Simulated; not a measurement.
# CH5Cl2GaS: single points with varied inputs

How do the results and run time of CH5Cl2GaS respond when the settings are drawn wide?

The runs use an electronic-structure code, Gaussian basis; the settings change from run to run.

**1. The relaxed structure**

The structure was relaxed beforehand with PBE0-D4 in a triple-zeta def2 set.

SMILES `[CH3][Ga-]([SH2+])([Cl])[Cl]`, 10 atoms, charge 0, spin multiplicity 1.

Atoms are counted from 1 here; the program's logs count them from 0.

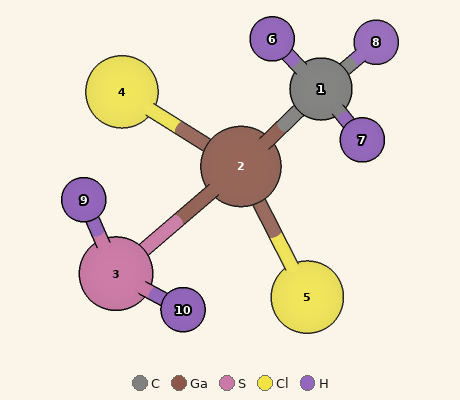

The geometry (carbon grey, gallium brown, sulfur pink, chlorine yellow, hydrogen purple); atoms are numbered from 1 in the order of the file.

**2. wB97X-V/def2-SVP**

Options: multiplicity 3, coordinates scaled by 0.92, the search for lower states set to light.

Contents of in.yaml:

```yaml
crystal:
  periodic: [false, false, false]
  atoms:
    - {symbol: C, position_ang: [-1.227476, 0.128867, 0.619519]}
    - {symbol: Ga, position_ang: [-0.169880, 0.287103, -0.827029]}
    - {symbol: S, position_ang: [1.971479, -0.472904, -0.127442]}
    - {symbol: Cl, position_ang: [-0.316139, -1.030302, -2.319684]}
    - {symbol: Cl, position_ang: [0.487042, 2.085598, -1.391773]}
    - {symbol: H, position_ang: [-1.287212, -0.829175, 0.912561]}
    - {symbol: H, position_ang: [-0.882474, 0.691476, 1.375642]}
    - {symbol: H, position_ang: [-2.151729, 0.445924, 0.387007]}
    - {symbol: H, position_ang: [1.611343, -1.511805, 0.439521]}
    - {symbol: H, position_ang: [2.041591, 0.158022, 0.934346]}
basis:
  gaussian: {orbitals: def2-SVP}
magnetization: {spin_polarized: true, initial_magnetization: 2}
hamiltonian: {xc: {name: wB97X-V}}
scf: {lower_state_search: light}
output: {forces: true}
```

Command:

```sh
dft run in.yaml --threads 4 --pin off --events-out ev --progress --plain --max-ram 11315MiB
```

The log of the run:

```text
Functional definition: wB97X-V
  name "wB97X-V"
  cite "Mardirossian & Head-Gordon, Phys. Chem. Chem. Phys. 16, 9904 (2014) doi:10.1039/C3CP54374A"
  cite "Becke, J. Chem. Phys. 107, 8554 (1997) doi:10.1063/1.475007"
  cite "Vydrov & Van Voorhis, J. Chem. Phys. 133, 244103 (2010) doi:10.1063/1.3521275"
  parameter omega = 0.3/bohr
  parameter cx = 0.167
  parameter cx1 = 0.603
  parameter cx2 = 1.194
  parameter css0 = 0.556
  parameter css1 = -0.257
  parameter cos0 = 1.219
  parameter cos1 = -1.850
  parameter b = 6.0
  parameter c = 0.01
  exchange = spin_sum(e_x_unif_sr(omega)*poly(b97_u_x, 1 - cx, cx1, cx2)) + cx*exact_x_sr(omega) + exact_x_lr(omega)
  correlation = spin_sum(e_c_pw_same_spin*poly(b97_u_same, css0, css1))
      + integral(e_c_pw_opposite_spin*poly(b97_u_opposite, cos0, cos1)) + vv10(b, c)
1201 factors; integrals over basis functions are off by at most 1.1e-3 eV
325 factors; integrals over basis functions are off by at most 6.9e-6 eV
mean field evaluation 1: about -89333.9579 eV, gradient 3.5e1 eV
mean field evaluation 2: about -89333.5828 eV, gradient 3.9e1 eV
mean field evaluation 4: about -89341.4900 eV, gradient 3.4e0 eV
mean field evaluation 8: about -89341.8910 eV, gradient 6.5e-1 eV
mean field evaluation 16: about -89341.9802 eV, gradient 9.1e-2 eV
mean field evaluation 32: about -89342.3485 eV, gradient 3.9e-4 eV
mean field -89342.34847155 eV, -3283.2707479108 hartree, gradient 3.3e-6 eV, S^2 2.008238; 6 other end points of the search recorded, 0 dependent functions left out
the calculation of the forces begins
reference -89342.34847062 eV, -3283.2707478765 hartree; 47, 45 occupied and 78, 80 virtual orbitals, 1201 factors
Total energy: -89342.34847062 eV, -3283.2707478765 hartree
Atom 0 at    -1.227476     0.128867     0.619519 Å, force     0.959222    -0.274247     0.074500 eV/Å
Atom 1 at    -0.169880     0.287103    -0.827029 Å, force     0.250152     0.014036    -0.257591 eV/Å
Atom 2 at     1.971479    -0.472904    -0.127442 Å, force     2.794833     2.609395   -11.282025 eV/Å
Atom 3 at    -0.316139    -1.030302    -2.319684 Å, force    -0.529324    -2.616756    -3.012120 eV/Å
Atom 4 at     0.487042     2.085598    -1.391773 Å, force     1.099627     3.704160    -1.129646 eV/Å
Atom 5 at    -1.287212    -0.829175     0.912561 Å, force    -0.262889    -4.153701     1.330063 eV/Å
Atom 6 at    -0.882474     0.691476     1.375642 Å, force     1.481711     2.411670     3.330618 eV/Å
Atom 7 at    -2.151729     0.445924     0.387007 Å, force    -3.952309     1.457482    -1.326311 eV/Å
Atom 8 at     1.611343    -1.511805     0.439521 Å, force    -2.011434    -5.818268     4.875193 eV/Å
Atom 9 at     2.041591     0.158022     0.934346 Å, force     0.170412     2.666230     7.397318 eV/Å
Dipole moment:    -0.087670    -0.120557     0.478600 e Å
```

Run time: 48 s. Hardware: 4 threads of Arm Neoverse V1, shared host; peak memory 0.77 GiB.

Largest force 11.912 eV/Å, dipole 2.41 D, ⟨S²⟩ 2.008.

**3. revPBE0/6-31G***

Set apart from the defaults: atoms shaken by 0.08 Å, a grid of angular degree 11, D3(BJ) dispersion.

Contents of in.yaml:

```yaml
crystal:
  periodic: [false, false, false]
  atoms:
    - {symbol: C, position_ang: [-1.319735, 0.255700, 0.755145]}
    - {symbol: Ga, position_ang: [-0.257547, 0.241366, -0.954539]}
    - {symbol: S, position_ang: [2.276419, -0.421429, -0.227983]}
    - {symbol: Cl, position_ang: [-0.376401, -1.174750, -2.694438]}
    - {symbol: Cl, position_ang: [0.575970, 2.359490, -1.418092]}
    - {symbol: H, position_ang: [-1.486670, -0.847968, 0.863474]}
    - {symbol: H, position_ang: [-1.013608, 0.723794, 1.451175]}
    - {symbol: H, position_ang: [-2.361761, 0.369221, 0.441251]}
    - {symbol: H, position_ang: [1.783137, -1.578892, 0.413391]}
    - {symbol: H, position_ang: [2.127497, 0.039626, 1.054978]}
basis:
  gaussian: {orbitals: "6-31G*", final_grid: {core_spheres: 5, valence_spheres: 4, degree: 11}}
hamiltonian: {xc: {name: revPBE0}, dispersion: d3bj}
output: {forces: true}
```

The command is unchanged.

The log of the run:

```text
Functional definition: revPBE0
  name "revPBE0"
  cite "Zhang & Yang, Phys. Rev. Lett. 80, 890 (1998) doi:10.1103/PhysRevLett.80.890"
  cite "Adamo & Barone, J. Chem. Phys. 110, 6158 (1999) doi:10.1063/1.478522"
  cite "Perdew, Burke & Ernzerhof, Phys. Rev. Lett. 77, 3865 (1996) doi:10.1103/PhysRevLett.77.3865"
  parameter a = 0.25
  parameter kappa = 1.245
  parameter beta = 0.06672455060314922
  exchange = (1 - a)*pbe_x(kappa = kappa, mu = beta*pi^2/3) + a*exact_x
  correlation = pbe_c(beta = beta)
1108 factors; integrals over basis functions are off by at most 8.1e-4 eV
mean field evaluation 1: about -89354.4792 eV, gradient 4.9e1 eV
mean field evaluation 2: about -89351.7780 eV, gradient 5.9e1 eV
mean field evaluation 4: about -89360.0364 eV, gradient 1.8e0 eV
mean field evaluation 8: about -89360.1681 eV, gradient 2.5e-1 eV
mean field evaluation 16: about -89360.1683 eV, gradient 9.9e-5 eV
mean field -89360.16834493 eV, -3283.9256161784 hartree, gradient 1.5e-5 eV, S^2 0.000000; 0 other end points of the search recorded, 0 dependent functions left out
the calculation of the forces begins
reference -89360.16838725 eV, -3283.9256177338 hartree; 46, 46 occupied and 71, 71 virtual orbitals, 1108 factors
Total energy: -89360.72464135 eV, -3283.9460596948 hartree
Atom 0 at    -1.319735     0.255700     0.755145 Å, force    -4.977409    -9.217751   -11.657540 eV/Å
Atom 1 at    -0.257547     0.241366    -0.954539 Å, force     0.633697     1.413484    -0.070388 eV/Å
Atom 2 at     2.276419    -0.421429    -0.227983 Å, force    -1.409374    -1.455142     2.031195 eV/Å
Atom 3 at    -0.376401    -1.174750    -2.694438 Å, force    -0.021484     0.573131     0.886647 eV/Å
Atom 4 at     0.575970     2.359490    -1.418092 Å, force    -0.495209    -1.069387     0.030196 eV/Å
Atom 5 at    -1.486670    -0.847968     0.863474 Å, force     1.099273     0.510937     0.915038 eV/Å
Atom 6 at    -1.013608     0.723794     1.451175 Å, force     4.145816     6.586089     9.822241 eV/Å
Atom 7 at    -2.361761     0.369221     0.441251 Å, force    -0.027560     1.417980     0.075419 eV/Å
Atom 8 at     1.783137    -1.578892     0.413391 Å, force     0.690863     0.578304    -1.297357 eV/Å
Atom 9 at     2.127497     0.039626     1.054978 Å, force     0.361387     0.662356    -0.735450 eV/Å
Dipole moment:     0.129800    -0.618694     1.049836 e Å
```

Wall time 2 s (4 threads of Arm Neoverse V1, shared host).

Largest force 15.673 eV/Å, dipole 5.89 D.

**4. CAM-B3LYP/def2-mTZVPP**

Set apart from the defaults: charge +1, multiplicity 2, restricted open-shell orbitals, D3(BJ) dispersion, high accuracy.

Contents of in.yaml:

```yaml
crystal:
  periodic: [false, false, false]
  atoms:
    - {symbol: C, position_ang: [-1.334213, 0.140073, 0.673390]}
    - {symbol: Ga, position_ang: [-0.184653, 0.312069, -0.898944]}
    - {symbol: S, position_ang: [2.142912, -0.514026, -0.138524]}
    - {symbol: Cl, position_ang: [-0.343630, -1.119893, -2.521396]}
    - {symbol: Cl, position_ang: [0.529394, 2.266954, -1.512797]}
    - {symbol: H, position_ang: [-1.399144, -0.901277, 0.991914]}
    - {symbol: H, position_ang: [-0.959211, 0.751605, 1.495263]}
    - {symbol: H, position_ang: [-2.338836, 0.484700, 0.420660]}
    - {symbol: H, position_ang: [1.751459, -1.643266, 0.477741]}
    - {symbol: H, position_ang: [2.219121, 0.171763, 1.015593]}
basis:
  gaussian: {orbitals: def2-mTZVPP}
total_charge: 1
magnetization: {spin_polarized: false, initial_magnetization: 1}
hamiltonian: {xc: {name: CAM-B3LYP}, dispersion: d3bj}
accuracy: high
```

Same command.

The log of the run:

```text
Functional definition: CAM-B3LYP
  name "CAM-B3LYP"
  cite "Yanai, Tew & Handy, Chem. Phys. Lett. 393, 51 (2004) doi:10.1016/j.cplett.2004.06.011"
  cite "Iikura, Tsuneda, Yanai & Hirao, J. Chem. Phys. 115, 3540 (2001) doi:10.1063/1.1383587"
  cite "Becke, Phys. Rev. A 38, 3098 (1988) doi:10.1103/PhysRevA.38.3098"
  cite "Lee, Yang & Parr, Phys. Rev. B 37, 785 (1988) doi:10.1103/PhysRevB.37.785"
  cite "Vosko, Wilk & Nusair, Can. J. Phys. 58, 1200 (1980) doi:10.1139/p80-159"
  parameter alpha = 0.19
  parameter beta = 0.46
  parameter omega = 0.33/bohr
  parameter ac = 0.81
  # Exact exchange under (alpha + beta erf(omega r))/r, Becke's under what is left of 1/r.
  exchange = (1 - alpha - beta)*b88_x + beta*b88_x_sr(omega) + alpha*exact_x + beta*exact_x_lr(omega)
  correlation = (1 - ac)*vwn5_c + ac*lyp_c
3226 factors; integrals over basis functions are off by at most 8.9e-9 eV
625 factors; integrals over basis functions are off by at most 2.0e-9 eV
mean field evaluation 1: about -89366.5914 eV, gradient 5.8e1 eV
mean field evaluation 2: about -89366.7162 eV, gradient 5.8e1 eV
mean field evaluation 4: about -89375.0963 eV, gradient 8.5e0 eV
mean field evaluation 8: about -89375.3811 eV, gradient 8.5e-1 eV
mean field evaluation 16: about -89375.3928 eV, gradient 3.3e-2 eV
mean field evaluation 32: about -89375.3929 eV, gradient 1.2e-5 eV
mean field evaluation 64: about -89375.3203 eV, gradient 2.0e0 eV
mean field -89375.39287999 eV, -3284.4851075225 hartree, gradient 4.8e-8 eV, S^2 0.750000; 8 other end points of the search recorded, 0 dependent functions left out
reference -89375.39290171 eV, -3284.4851083205 hartree; 46, 45 occupied and 115, 116 virtual orbitals, 3226 factors
Total energy: -89375.67195368 eV, -3284.4953632915 hartree
```

It took 43 s on 4 threads of Arm Neoverse V1, shared host; peak memory 1.5 GiB.

**5. HF/cc-pVTZ**

Options: coordinates scaled by 1.12, density fitting with def2-universal-jkfit.

Contents of in.yaml:

```yaml
crystal:
  periodic: [false, false, false]
  atoms:
    - {symbol: C, position_ang: [-1.494318, 0.156882, 0.754197]}
    - {symbol: Ga, position_ang: [-0.206811, 0.349517, -1.006818]}
    - {symbol: S, position_ang: [2.400062, -0.575709, -0.155147]}
    - {symbol: Cl, position_ang: [-0.384865, -1.254281, -2.823964]}
    - {symbol: Cl, position_ang: [0.592921, 2.538989, -1.694332]}
    - {symbol: H, position_ang: [-1.567041, -1.009430, 1.110944]}
    - {symbol: H, position_ang: [-1.074316, 0.841797, 1.674695]}
    - {symbol: H, position_ang: [-2.619496, 0.542864, 0.471139]}
    - {symbol: H, position_ang: [1.961635, -1.840458, 0.535069]}
    - {symbol: H, position_ang: [2.485416, 0.192375, 1.137464]}
basis:
  gaussian: {orbitals: cc-pVTZ, fitting: {mean_field: def2-universal-jkfit}}
hamiltonian: {xc: {name: HF}}
output: {forces: true}
```

Launched as before.

The log of the run:

```text
Functional definition: HF
  name "HF"
  cite "Fock, Z. Phys. 61, 126 (1930) doi:10.1007/BF01340294"
  parent pbe
  exchange = exact_x
  correlation = 0
815 factors; integrals over basis functions are off by at most 1.2e0 eV
mean field evaluation 1: about -89269.9711 eV, gradient 2.7e1 eV
mean field evaluation 2: about -89272.3469 eV, gradient 1.3e1 eV
mean field evaluation 4: about -89272.8399 eV, gradient 9.6e-1 eV
mean field -89272.84370140 eV, -3280.7164947197 hartree, gradient 2.2e-5 eV, S^2 0.000000; 0 other end points of the search recorded, 0 dependent functions left out
the calculation of the forces begins
reference -89272.84370140 eV, -3280.7164947197 hartree; 46, 46 occupied and 199, 199 virtual orbitals, 815 factors
Total energy: -89272.84370140 eV, -3280.7164947197 hartree
Atom 0 at    -1.494318     0.156882     0.754197 Å, force    -0.869162    -0.074883     1.002680 eV/Å
Atom 1 at    -0.206811     0.349517    -1.006818 Å, force    -0.494123     0.242927    -0.386986 eV/Å
Atom 2 at     2.400062    -0.575709    -0.155147 Å, force    -1.283476    -0.938403     4.282573 eV/Å
Atom 3 at    -0.384865    -1.254281    -2.823964 Å, force     0.227684     1.636606     1.872341 eV/Å
Atom 4 at     0.592921     2.538989    -1.694332 Å, force    -0.777593    -2.264020     0.710784 eV/Å
Atom 5 at    -1.567041    -1.009430     1.110944 Å, force     0.258801     3.394690    -1.076386 eV/Å
Atom 6 at    -1.074316     0.841797     1.674695 Å, force    -1.174725    -1.994519    -2.717832 eV/Å
Atom 7 at    -2.619496     0.542864     0.471139 Å, force     3.304867    -1.113708     0.764114 eV/Å
Atom 8 at     1.961635    -1.840458     0.535069 Å, force     0.980674     2.794947    -1.562199 eV/Å
Atom 9 at     2.485416     0.192375     1.137464 Å, force    -0.172947    -1.683637    -2.889089 eV/Å
Dipole moment:     0.275940    -0.442813     1.249123 e Å
```

Run time: 2.5 s. Hardware: 4 threads of Arm Neoverse V1, shared host.

Largest force 4.568 eV/Å, dipole 6.50 D.

(Continued in part 2 of 2.)
